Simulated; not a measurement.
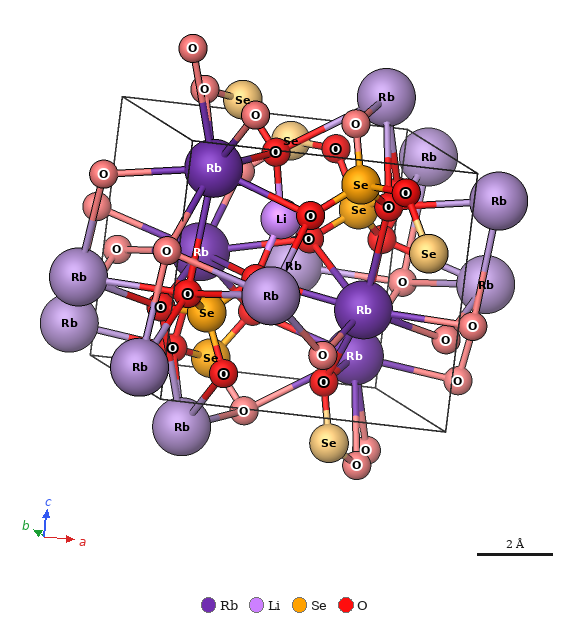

The structure as given in the input (ball-and-stick view of the cell of the calculation, seen slightly off an axis; neighbours outside the cell are drawn fainter).

**Run report: Rb4LiSe4O14, field-gradient calculation (part 1 of 2)**

The run: field-gradient calculation of Rb4LiSe4O14 (P1, 23 atoms in the cell). Method and program: DFT, PBE, plane-wave PAW, default files, scalar-relativistic, no spin polarisation.

The structure derives from a Materials Project entry. Figures and captions count atoms from 1; the log counts them from 0 in places.

### The input
```yaml
crystal:
  lattice:
    - [7.8333536283, 0.0, 0.0]
    - [-0.5745969351, 7.9755655136, 0.0]
    - [-0.7895743676, -3.7137171305, 7.4922741525]
  atoms:
    - { symbol: Rb, position: [0.276114, 0.766622, 0.474951] }
    - { symbol: Rb, position: [0.155335, 0.269694, 0.867193] }
    - { symbol: Rb, position: [0.727024, 0.241129, 0.397085] }
    - { symbol: Rb, position: [0.835558, 0.702064, 0.153614] }
    - { symbol: Li, position: [0.477897, 0.528894, 0.668779] }
    - { symbol: Se, position: [0.361766, 0.785178, 0.07095] }
    - { symbol: Se, position: [0.182273, 0.227841, 0.318962] }
    - { symbol: Se, position: [0.65212, 0.1927, 0.87954] }
    - { symbol: Se, position: [0.811486, 0.793743, 0.701155] }
    - { symbol: O, position: [0.511227, 0.880406, 0.254753] }
    - { symbol: O, position: [0.075204, 0.101375, 0.400987] }
    - { symbol: O, position: [0.465101, 0.095117, 0.753274] }
    - { symbol: O, position: [0.92576, 0.872078, 0.587038] }
    - { symbol: O, position: [0.19558, 0.668073, 0.109488] }
    - { symbol: O, position: [0.367154, 0.34142, 0.454916] }
    - { symbol: O, position: [0.783301, 0.291716, 0.793353] }
    - { symbol: O, position: [0.622769, 0.673759, 0.584662] }
    - { symbol: O, position: [0.455809, 0.618275, 0.90784] }
    - { symbol: O, position: [0.062853, 0.38502, 0.299266] }
    - { symbol: O, position: [0.642043, 0.322588, 0.09201] }
    - { symbol: O, position: [0.913437, 0.686118, 0.801098] }
    - { symbol: O, position: [0.230484, 0.089965, 0.113026] }
    - { symbol: O, position: [0.761373, 0.999555, 0.895225] }
kpoints:
  mp_grid: { grid: [5, 5, 5] }
scf:
  occupations: { method: fermi_dirac, width: 0.05 }
hamiltonian:
  xc: pbe
  pseudopotentials: { kind: paw }
output:
  forces: true
  stress: true
  populations: true
  efg:
    quadrupole_moments_barn: { Rb: 0.1335, Li: -0.0401, O: -0.02558 }
    contact_densities: true
```

Machine: 2 threads of Intel Xeon @ 2.50GHz (Skylake/Cascade Lake), 189 GiB of memory available, shared host.

Launch command:
```bash
dft run input.yaml --threads 2 --pin off --max-ram 5120MiB --backend cpu --events-out ev --progress --plain --runs-dir out
```

### Log
```
Rb: output.efg is read without spin–orbit coupling, which moves field gradients at and beside such atoms by some per cent and up to a factor of two; PAW files take it under magnetization.noncollinear and magnetization.spin_orbit
Engine: dft, x86_64-unknown-linux-gnu
Pseudopotentials: kind: paw
Pseudopotential: Rb, paw, valence charge 9, recommended cutoff 420 eV (normal), Rb.paw
Pseudopotential: Li, paw, valence charge 3, recommended cutoff 420 eV (normal), Li.paw
Pseudopotential: Se, paw, valence charge 16, recommended cutoff 420 eV (normal), Se.paw
Pseudopotential: O, paw, valence charge 6, recommended cutoff 420 eV (normal), O.paw
Functional definition: PBE
  parameter kappa = 0.804
  parameter beta = 0.06672455060314922
  exchange = pbe_x(kappa = kappa, mu = beta*pi^2/3)
  correlation = pbe_c(beta = beta)
Crystal: 23 atoms, lattice volume = 468.083 Å³
Basis set: ecut = 420 eV, 9113 PW (Γ), exchange–correlation on 108×108×120 points (8 copies of the dense FFT grid, shifted against one another)
Bands: 117, of which v1, the nominal top of the filled ones, is band 94 counted from 1 (93 counted from 0)
Symmetry: 1 space group operations
Space group: P1 (ITA 1), of the structure as read, at distance tolerance 7.8e-5 Å
k-points: 63 of 125 (time reversal used)
Non-local potential: Rb, projectors of the file, l = 0: 3, l = 1: 2, l = 2: 2
Non-local potential: Li, projectors of the file, l = 0: 3, l = 1: 2, l = 2: 1
Non-local potential: Se, projectors of the file, l = 0: 2, l = 1: 2, l = 2: 3, l = 3: 1
Non-local potential: O, projectors of the file, l = 0: 2, l = 1: 2, l = 2: 1
PAW form: soft (Blöchl's): semilocal exchange-correlation on the pseudo side does not see the compensation charge
PAW one-centre angular grid: Rb, 110 points (default); XC on 64 Gauss nodes
PAW one-centre angular grid: Li, 110 points (default); XC on 64 Gauss nodes
PAW one-centre angular grid: Se, 590 points (default); XC on 64 Gauss nodes
PAW one-centre angular grid: O, 110 points (default); XC on 64 Gauss nodes
Initial density: superposition of atomic densities (neutral atoms: chi_scale 0, normalization atom), corrected by the library's trained network
Initial wavefunctions: pseudopotential atomic-orbital guess
Functional: x = pbe(κ = 0.804, μ = 0.2195149727645171), c = pbe(β = 0.06672455060314922)
SCF iter   1: F=—  HF=-43086.587044 eV  |F-HF|=—  |Δ(HF+E_count)|=         —  Δρ=3.59e-3  dr2=8.72e-2  ethr=1.77e-3  ⟨swp⟩=6.0  Hψ=32198  notcnv=0  defer=100
preconditioner: auto → LDOS  [metal: Δε(μ)=0.000 eV  Ē_g=13.847 eV  σ=0.050 eV  W_gap=0.00  n_scr=96 (ndim 8)  ℏωp=20.1 eV  f_vac=0.239  D(μ)=9.89/eV (n_scr^D=62)  β→1.0]
SCF iter   2: F=—  HF=-43086.580081 eV  |F-HF|=—  |Δ(HF+E_count)|=   6.96e-3  Δρ=3.49e-3  dr2=7.14e-2  ethr=4.66e-5  ⟨swp⟩=2.0  Hψ=12600  notcnv=0  defer=1197
SCF iter   3: F=—  HF=-43086.577894 eV  |F-HF|=—  |Δ(HF+E_count)|=   2.19e-3  Δρ=3.27e-3  dr2=5.97e-2  ethr=3.82e-5  ⟨swp⟩=3.0  Hψ=11025  notcnv=0  defer=1197
SCF iter   4: F=—  HF=-43086.569508 eV  |F-HF|=—  |Δ(HF+E_count)|=   8.39e-3  Δρ=1.56e-3  dr2=1.75e-2  ethr=3.19e-5  ⟨swp⟩=2.0  Hψ=10432  notcnv=0  defer=1197
SCF iter   5: F=—  HF=-43086.567797 eV  |F-HF|=—  |Δ(HF+E_count)|=   1.71e-3  Δρ=1.13e-3  dr2=1.03e-2  ethr=9.38e-6  ⟨swp⟩=2.0  Hψ=10065  notcnv=0  defer=1197
SCF iter   6: F=—  HF=-43086.566797 eV  |F-HF|=—  |Δ(HF+E_count)|=   1.00e-3  Δρ=8.71e-4  dr2=5.45e-3  ethr=5.53e-6  ⟨swp⟩=1.9  Hψ=9150  notcnv=0  defer=1197
SCF iter   7: F=—  HF=-43086.566247 eV  |F-HF|=—  |Δ(HF+E_count)|=   5.50e-4  Δρ=6.74e-4  dr2=2.57e-3  ethr=2.92e-6  ⟨swp⟩=2.0  Hψ=8568  notcnv=0  defer=1197
SCF iter   8: F=—  HF=-43086.566067 eV  |F-HF|=—  |Δ(HF+E_count)|=   1.80e-4  Δρ=5.74e-4  dr2=1.70e-3  ethr=1.38e-6  ⟨swp⟩=2.0  Hψ=8127  notcnv=0  defer=1197
SCF iter   9: F=—  HF=-43086.566035 eV  |F-HF|=—  |Δ(HF+E_count)|=   3.22e-5  Δρ=4.63e-4  dr2=1.15e-3  ethr=9.12e-7  ⟨swp⟩=2.0  Hψ=8064  notcnv=0  defer=1197
SCF iter  10: F=—  HF=-43086.566003 eV  |F-HF|=—  |Δ(HF+E_count)|=   3.16e-5  Δρ=3.82e-4  dr2=8.00e-4  ethr=6.13e-7  ⟨swp⟩=2.0  Hψ=7871  notcnv=0  defer=1197
SCF iter  11: F=—  HF=-43086.565951 eV  |F-HF|=—  |Δ(HF+E_count)|=   5.20e-5  Δρ=2.97e-4  dr2=5.06e-4  ethr=4.28e-7  ⟨swp⟩=2.0  Hψ=8631  notcnv=0  defer=1197
SCF iter  12: F=—  HF=-43086.565856 eV  |F-HF|=—  |Δ(HF+E_count)|=   9.56e-5  Δρ=1.69e-4  dr2=1.78e-4  ethr=2.71e-7  ⟨swp⟩=2.0  Hψ=9576  notcnv=0  defer=1197
SCF iter  13: F=—  HF=-43086.565851 eV  |F-HF|=—  |Δ(HF+E_count)|=   4.26e-6  Δρ=1.19e-4  dr2=8.73e-5  ethr=9.51e-8  ⟨swp⟩=2.0  Hψ=8568  notcnv=0  defer=1197
SCF iter  14: F=—  HF=-43086.566430 eV  |F-HF|=—  |Δ(HF+E_count)|=   5.79e-4  Δρ=1.00e-4  dr2=5.98e-5  ethr=4.67e-8  ⟨swp⟩=2.0  Hψ=10194  notcnv=0  defer=1197
SCF iter  15: F=—  HF=-43086.566427 eV  |F-HF|=—  |Δ(HF+E_count)|=   2.92e-6  Δρ=6.72e-5  dr2=2.70e-5  ethr=3.20e-8  ⟨swp⟩=2.0  Hψ=10190  notcnv=0  defer=1197
SCF iter  16: F=—  HF=-43086.566427 eV  |F-HF|=—  |Δ(HF+E_count)|=   4.57e-7  Δρ=5.79e-5  dr2=1.92e-5  ethr=1.44e-8  ⟨swp⟩=2.0  Hψ=7991  notcnv=0  defer=1197
SCF iter  17: F=—  HF=-43086.566428 eV  |F-HF|=—  |Δ(HF+E_count)|=   1.12e-6  Δρ=5.27e-5  dr2=1.57e-5  ethr=1.03e-8  ⟨swp⟩=2.0  Hψ=7850  notcnv=0  defer=1197
SCF iter  18: F=—  HF=-43086.566428 eV  |F-HF|=—  |Δ(HF+E_count)|=   3.17e-8  Δρ=4.25e-5  dr2=9.78e-6  ethr=8.37e-9  ⟨swp⟩=2.0  Hψ=8829  notcnv=0  defer=1197
SCF iter  19: F=—  HF=-43086.566428 eV  |F-HF|=—  |Δ(HF+E_count)|=   1.53e-7  Δρ=3.37e-5  dr2=6.08e-6  ethr=5.23e-9  ⟨swp⟩=2.0  Hψ=8037  notcnv=0  defer=1197
SCF iter  20: F=—  HF=-43086.566428 eV  |F-HF|=—  |Δ(HF+E_count)|=   2.50e-7  Δρ=2.70e-5  dr2=3.78e-6  ethr=3.25e-9  ⟨swp⟩=2.0  Hψ=8593  notcnv=0  defer=1197
SCF iter  21: F=—  HF=-43086.566428 eV  |F-HF|=—  |Δ(HF+E_count)|=   1.06e-7  Δρ=1.91e-5  dr2=1.88e-6  ethr=2.02e-9  ⟨swp⟩=2.0  Hψ=8368  notcnv=0  defer=1197
SCF iter  22: F=—  HF=-43086.566428 eV  |F-HF|=—  |Δ(HF+E_count)|=   2.86e-7  Δρ=1.62e-5  dr2=1.35e-6  ethr=1.01e-9  ⟨swp⟩=2.0  Hψ=8390  notcnv=0  defer=1197
SCF iter  23: F=—  HF=-43086.566428 eV  |F-HF|=—  |Δ(HF+E_count)|=   3.96e-8  Δρ=1.40e-5  dr2=1.05e-6  ethr=7.23e-10  ⟨swp⟩=2.0  Hψ=8064  notcnv=0  defer=1197
SCF iter  24: F=—  HF=-43086.566428 eV  |F-HF|=—  |Δ(HF+E_count)|=   2.23e-8  Δρ=1.21e-5  dr2=8.02e-7  ethr=5.61e-10  ⟨swp⟩=2.0  Hψ=7245  notcnv=0  defer=1197
SCF iter  25: F=—  HF=-43086.566428 eV  |F-HF|=—  |Δ(HF+E_count)|=   1.73e-8  Δρ=1.01e-5  dr2=5.91e-7  ethr=4.29e-10  ⟨swp⟩=2.0  Hψ=8505  notcnv=0  defer=1197
SCF iter  26: F=—  HF=-43086.566428 eV  |F-HF|=—  |Δ(HF+E_count)|=   3.53e-8  Δρ=7.63e-6  dr2=3.52e-7  ethr=3.16e-10  ⟨swp⟩=2.0  Hψ=10269  notcnv=0  defer=1197
SCF iter  27: F=—  HF=-43086.566428 eV  |F-HF|=—  |Δ(HF+E_count)|=   4.03e-8  Δρ=5.29e-6  dr2=1.98e-7  ethr=1.88e-10  ⟨swp⟩=2.0  Hψ=10268  notcnv=0  defer=1197
SCF iter  28: F=—  HF=-43086.566428 eV  |F-HF|=—  |Δ(HF+E_count)|=  9.53e-10  Δρ=4.42e-6  dr2=1.42e-7  ethr=1.06e-10  ⟨swp⟩=2.0  Hψ=8500  notcnv=0  defer=1197
SCF iter  29: F=—  HF=-43086.566428 eV  |F-HF|=—  |Δ(HF+E_count)|=   2.82e-9  Δρ=3.91e-6  dr2=1.08e-7  ethr=7.57e-11  ⟨swp⟩=2.0  Hψ=8473  notcnv=0  defer=1197
SCF iter  30: F=-43086.566428 eV  HF=-43086.566428 eV  |F-HF|=5.96e-8  |Δ(HF+E_count)|=   4.21e-9  Δρ=3.53e-6  dr2=7.88e-8  ethr=5.35e-11  ⟨swp⟩=11.1  Hψ=32945  notcnv=0
SCF 1 converged in 30 iterations: F = -43086.566428 eV  dr2 = 7.88e-8
  greatest PAW one-centre occupation: 1.000 electrons in one spin orbital (limit 2), on the Se atom at site 8 (counted from 0), in its partial waves of l = 2
```

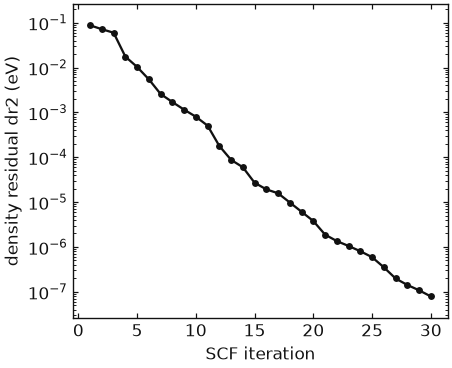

Convergence of the self-consistent field: density residual dr2 against the SCF iteration. The residual falls at every step.

```
SCF converged after 30 iterations
Free energy (F): -43086.566428 eV
Harris-Foulkes:  -43086.566428 eV  (|F-HF|=5.96e-8)
Internal energy: -43086.497511 eV  (E = F + TS)
E sigma→0 (E₀):  -43086.531969 eV
Entropy (-TS):   -0.068917 eV (-2.996 meV/atom)
Fermi energy:    2.753352 eV
--- Per-component energies (eV) ---
  E_band       = -2853.896764
  E_kinetic    = 3696.536338
  E_local      = -24213.794234  (includes V_loc(G=0)·N_el)
  E_nonlocal   = -1008.665245
  E_hartree    = 10383.099402
  E_xc         = -1973.555561
  E_vxc        = -2260.393750  (∫ρ·V_xc dr)
  E_paw        = -20378.145728  (= ΣΔE_a)
  E_vpaw       = 166.191359  (= ΣTr[D̂ρ^β])
  E_aug_tail   = 0.031666  (compensation charges beyond the density's cutoff)
  E_ewald      = -9592.004150
  E_smearing   = -0.068917  (= −TS)
  E_closure    = -0.000000  (closes the sum)
  Σ components = -43086.566428   (vs F -43086.566428, Δ=0.00e0)
--- Forces (eV/Å), atoms counted from 1 ---
  atom   1  Rb     0.00816876     0.01166555    -0.01994759
  atom   2  Rb    -0.00076968    -0.00390129    -0.00218663
  atom   3  Rb    -0.01353409     0.01039137    -0.00657713
  atom   4  Rb     0.00197724     0.00714035    -0.01459590
  atom   5  Li    -0.02715864    -0.01935566     0.03938361
  atom   6  Se     0.05866287    -0.16705354     0.05034432
  atom   7  Se    -0.00428402    -0.03378284     0.05063374
  atom   8  Se    -0.08736590     0.15572786    -0.01021307
  atom   9  Se     0.08742936    -0.09019384    -0.06650118
  atom  10  O     -0.08170475    -0.04318442    -0.19230579
  atom  11  O      0.12517843     0.21032211    -0.11841815
  atom  12  O      0.23015167     0.03854340     0.18785808
  atom  13  O     -0.17886334    -0.17999064     0.19897832
  atom  14  O      0.16936748     0.08373207    -0.03627899
  atom  15  O     -0.14188473    -0.03156001    -0.05435502
  atom  16  O     -0.23040109    -0.20021129     0.11116977
  atom  17  O      0.19531719     0.04761829     0.16519809
  atom  18  O     -0.10456000     0.08877141     0.02177762
  atom  19  O      0.14836393    -0.19889150     0.01316500
  atom  20  O      0.08754133    -0.05585762    -0.34642783
  atom  21  O     -0.14157212     0.27160842    -0.13859160
  atom  22  O     -0.11570773     0.08263420     0.23595413
  atom  23  O      0.01567218     0.01582955    -0.06803779
  max |Σ_I F_I| component: 2.60e-5 eV/Å
--- Stress (GPa, compression-positive) ---
       -0.670343      -0.223174      -0.093278
       -0.223174      -0.533962       0.078419
       -0.093277       0.078418      -0.714744
  P = ⅓ Tr σ = -0.6397 GPa (-6.397 kbar)
```

Cost: the run behind this (23 atoms in its input) took 16 min of wall time on 2 threads of Intel Xeon at 2.5 GHz (Skylake/Cascade Lake). The machine was shared, and the program was a development build.
